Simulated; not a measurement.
**Single-point calculation of TiAl**

- system: TiAl (Pm-3m, 4 atoms in the cell)
- method: DFT PBE, scalar-relativistic, plane waves, PAW, no spin polarisation

The structure derives from an entry of the Crystallography Open Database. It belongs to a series of runs on one base structure; here: the reference on a denser mesh.

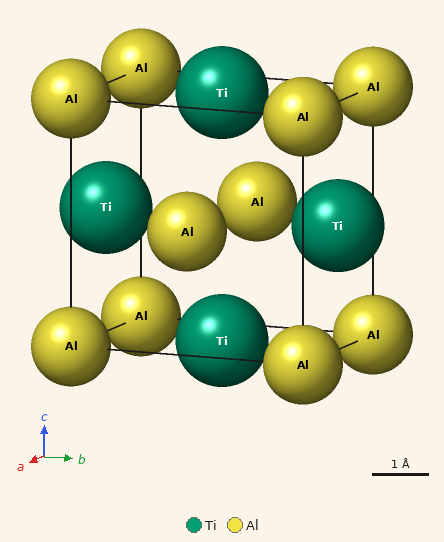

Fig. 1: The input geometry (spheres-only view of the cell of the calculation, seen slightly off an axis).

The input:
```yaml
crystal:
  lattice:
    - [3.1863036829, 0.0, 0.0]
    - [0.0, 4.5061138822, 0.0]
    - [0.0, 0.0, 4.5061138822]
  atoms:
    - { symbol: Ti, position: [0.5, 0.5, 1.0] }
    - { symbol: Ti, position: [0.5, 1.0, 0.5] }
    - { symbol: Al, position: [0.0, 0.0, 0.0] }
    - { symbol: Al, position: [0.0, 0.5, 0.5] }
basis:
  ecutwfc: 420
kpoints:
  mp_grid: { grid: [16, 12, 16] }
hamiltonian:
  xc: pbe
scf:
  occupations: { method: gaussian, width: 0.1 }
output:
  forces: true
  stress: true
  eigenvalues: true
```

Command:
```bash
dft run input.yaml --threads 2 --pin off --max-ram 5120MiB --backend cpu --events-out ev --progress --plain --runs-dir out
```

The program's output:
```
Warning: crystal.symmetry: narrowed to the stabiliser of the k-point mesh — unitary ops 32 → 16; excluded 16 operations that carry a point of the 16×12×16 mesh (shift [0, 0, 0]) off the mesh (the run samples exactly the mesh kpoints.mp_grid names, as under crystal.symmetry.detect: false, and its converged state has the mesh's symmetry, not the crystal's; ε∞, the Born charges and the force constants of a linear response (`dielectric:` by the response, `phonons.method: dfpt`) are averaged over those of the crystal's operations that the state keeps within a tolerance, where `mesh_tensors`, `unaveraged_element` or `gamma_mean_max_change_ev_ang2` stands beside them; a row that `dielectric.field_direction` solves alone is averaged likewise, with nothing beside; a Γ-centred mesh of equal divisions is mapped onto itself by every operation and keeps the whole group, as does a half-shifted one under kpoints.further_shifts: images)
Engine: dft, x86_64-unknown-linux-gnu
Pseudopotentials: kind: paw
Pseudopotential: Ti, paw, valence charge 12, recommended cutoff 420 eV (normal), Ti.paw
Pseudopotential: Al, paw, valence charge 3, recommended cutoff 420 eV (normal), Al.paw
Functional definition: PBE
  parameter kappa = 0.804
  parameter beta = 0.06672455060314922
  exchange = pbe_x(kappa = kappa, mu = beta*pi^2/3)
  correlation = pbe_c(beta = beta)
Crystal: 4 atoms, lattice volume = 64.698 Å³
Basis set: ecut = 420 eV, 1243 PW (Γ), exchange–correlation on 48×64×64 points (8 copies of the dense FFT grid, shifted against one another)
Bands: 19, of which v1, the nominal top of the filled ones, is band 15 counted from 1 (14 counted from 0)
Symmetry: 16 space group operations
k-points: 567 of 3072
Non-local potential: Ti, projectors of the file, l = 0: 3, l = 1: 2, l = 2: 3, l = 3: 1
Non-local potential: Al, projectors of the file, l = 0: 2, l = 1: 2, l = 2: 1
PAW form: soft (Blöchl's): semilocal exchange-correlation on the pseudo side does not see the compensation charge
PAW one-centre angular grid: Ti, 590 points (default); XC on 64 Gauss nodes
PAW one-centre angular grid: Al, 110 points (default); XC on 64 Gauss nodes
Initial density: superposition of atomic densities (neutral atoms: chi_scale 0, normalization atom), corrected by the library's trained network
Initial wavefunctions: pseudopotential atomic-orbital guess
Functional: x = pbe(κ = 0.804, μ = 0.2195149727645171), c = pbe(β = 0.06672455060314922)
SCF iter   1: F=—  HF=-6075.417938 eV  |F-HF|=—  |Δ(HF+E_count)|=         —  Δρ=7.24e-3  dr2=4.46e-2  ethr=1.77e-3  ⟨swp⟩=5.4  Hψ=50594  notcnv=0
preconditioner: auto → Kerker (q_TF=auto, 2.400 Å⁻¹)  [metal: Δε(μ)=0.000 eV  Ē_g=3.744 eV  σ=0.100 eV  W_gap=0.00  n_scr=10 (ndim 8)  ℏωp=17.3 eV  f_vac=0.000  D(μ)=5.12/eV (n_scr^D=62)]
SCF iter   2: F=—  HF=-6075.409292 eV  |F-HF|=—  |Δ(HF+E_count)|=   8.65e-3  Δρ=2.54e-3  dr2=4.56e-3  ethr=1.49e-4  ⟨swp⟩=2.0  Hψ=18070  notcnv=0
SCF iter   3: F=—  HF=-6075.408383 eV  |F-HF|=—  |Δ(HF+E_count)|=   9.09e-4  Δρ=9.97e-4  dr2=7.41e-4  ethr=1.52e-5  ⟨swp⟩=2.1  Hψ=13363  notcnv=0
SCF iter   4: F=—  HF=-6075.408190 eV  |F-HF|=—  |Δ(HF+E_count)|=   1.93e-4  Δρ=2.03e-4  dr2=2.76e-5  ethr=2.47e-6  ⟨swp⟩=2.0  Hψ=14754  notcnv=0
SCF iter   5: F=—  HF=-6075.408181 eV  |F-HF|=—  |Δ(HF+E_count)|=   8.71e-6  Δρ=3.69e-5  dr2=7.01e-7  ethr=9.21e-8  ⟨swp⟩=2.0  Hψ=15067  notcnv=0
SCF iter   6: F=-6075.408181 eV  HF=-6075.408181 eV  |F-HF|=2.05e-9  |Δ(HF+E_count)|=   8.70e-8  Δρ=5.03e-6  dr2=1.15e-8  ethr=3.33e-10  ⟨swp⟩=5.7  Hψ=45613  notcnv=0
SCF 1 converged in 6 iterations: F = -6075.408181 eV  dr2 = 1.15e-8
  greatest PAW one-centre occupation: 0.999 electrons in one spin orbital (limit 2), on the Ti atom at site 1 (counted from 0), in its partial waves of l = 0
```

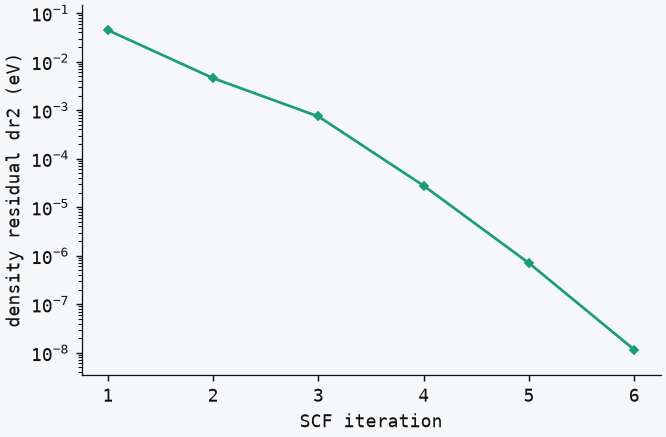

Fig. 2: Convergence of the self-consistent field: density residual dr2 against the SCF iteration. The residual falls at every step.

```
SCF converged after 6 iterations
Free energy (F): -6075.408181 eV
Harris-Foulkes:  -6075.408181 eV  (|F-HF|=2.05e-9)
Internal energy: -6075.382657 eV  (E = F + TS)
E sigma→0 (E₀):  -6075.395419 eV
Entropy (-TS):   -0.025524 eV (-6.381 meV/atom)
Fermi energy:    11.369101 eV
--- Per-component energies (eV) ---
  E_band       = -327.565556
  E_kinetic    = 592.611162
  E_local      = -2049.498957  (includes V_loc(G=0)·N_el)
  E_nonlocal   = 38.533376
  E_hartree    = 872.232676
  E_xc         = -275.367070
  E_vxc        = -303.063132  (∫ρ·V_xc dr)
  E_paw        = -3031.128356  (= ΣΔE_a)
  E_vpaw       = -350.614468  (= ΣTr[D̂ρ^β])
  E_aug_tail   = 0.000246  (compensation charges beyond the density's cutoff)
  E_ewald      = -2222.765736
  E_smearing   = -0.025524  (= −TS)
  E_closure    = -0.000000  (closes the sum)
  Σ components = -6075.408181   (vs F -6075.408181, Δ=0.00e0)
--- Forces (eV/Å), atoms counted from 1 ---
  atom   1  Ti     0.00000000    -0.00000000     0.00000000
  atom   2  Ti     0.00000000    -0.00000000     0.00000000
  atom   3  Al    -0.00000000     0.00000000     0.00000000
  atom   4  Al    -0.00000000    -0.00000000    -0.00000000
  max |Σ_I F_I| component: 2.32e-28 eV/Å
--- Stress (GPa, compression-positive) ---
        0.015723       0.000000       0.000000
        0.000000      -0.000430      -0.000000
        0.000000      -0.000000       0.011841
  P = ⅓ Tr σ = 0.0090 GPa (0.090 kbar)
--- Band table (eV; the first three rows and the last of 567) ---
  k-point 0: bands = ["-45.5208", "-45.4926", "-21.8743", "-21.8742", "-21.7311", "-21.7310", "-21.7301", "-21.7008", "2.1194", "6.3647", "9.2582", "9.2583", "9.9049", "9.9353", "9.9363", "12.0714", "12.0715", "13.1557", "13.1564"]
  k-point 1: bands = ["-45.5205", "-45.4928", "-21.8731", "-21.8728", "-21.7327", "-21.7324", "-21.7298", "-21.7011", "2.1505", "6.3327", "9.0671", "9.2644", "9.9281", "9.9431", "10.1124", "12.0692", "12.0812", "13.0969", "13.1136"]
  k-point 2: bands = ["-45.5197", "-45.4936", "-21.8696", "-21.8688", "-21.7373", "-21.7365", "-21.7290", "-21.7019", "2.2432", "6.2233", "8.7872", "9.2826", "9.9070", "9.9608", "10.4544", "12.0638", "12.1102", "12.9262", "13.0006"]
  k-point 566: bands = ["-45.4926", "-45.4926", "-21.8742", "-21.8742", "-21.8732", "-21.8732", "-21.7018", "-21.7018", "6.3656", "6.3656", "9.2573", "9.2573", "9.2589", "9.2589", "9.9030", "9.9030", "12.0707", "12.0707", "12.0716"]
```

Results in brief:

```csv
quantity,value
outcome,converged
space group (tolerance 0.01 Å),Pm-3m (221)
electrons treated,30
free energy,−6075.4082 eV
Fermi energy,11.369 eV
gap on the k-point mesh,none (metallic)
pressure,0.01 GPa
largest force (length of the vector),under 0.001 eV/Å
hardware,"2 threads of Intel Xeon (Granite Rapids), 32 GiB of memory available, shared host"
wall time,7.9 s (CPU time 15 s)
peak memory,0.8 GiB
```

Remarks:

Warnings of the run: the k-point mesh lowers the symmetry that the run can use.
